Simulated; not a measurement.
# SrO: vibrational heat capacity

SrO, cubic, space group Fm3̄m (No. 225), a = 5.160 Å. The phonons behind the curve were computed with r²SCAN from displaced atoms in supercells that cover a 6 × 6 × 6 mesh of wavevectors (a plane-wave cutoff of 500 eV and 6 × 6 × 6 k-points for the unit cell), at the computed lattice constants.

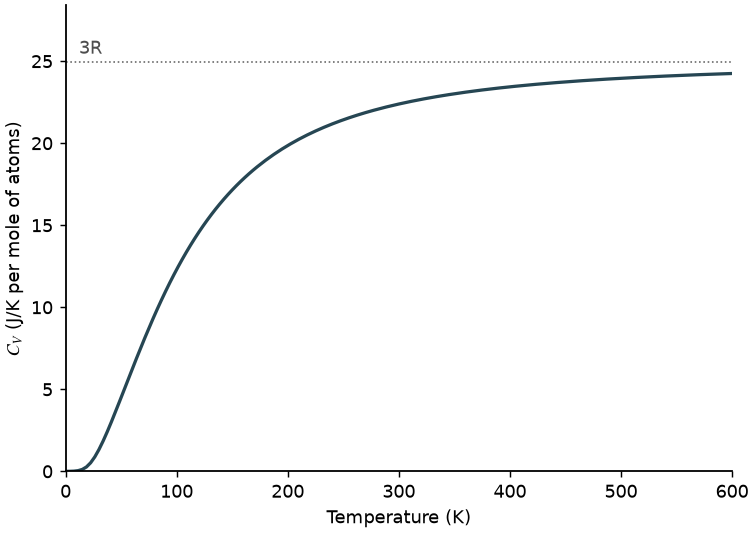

At 300 K the heat capacity is 22.4 J/K per mole of atoms, 90 % of the classical 3R = 24.9. Half of 3R is reached at 101 K and 90 % at 304 K. The highest phonon frequency is 470 cm⁻¹, which corresponds to 677 K: far below that temperature the stiffest modes are hardly excited. All of this is harmonic, at constant volume.

Cost of the run (finite-displacement phonons and thermal conductivity, r2SCAN, SrO, 2 atoms in the unit cell, k-mesh 6×6×6, cutoff 500 eV, q-mesh 6×6×6, third-order supercell 3×3×3, dense mesh 21×21×21): 11 min of wall time on 1 × NVIDIA GB200 (shared by up to 2 runs) with 18 threads of Arm Neoverse V2, shared host.
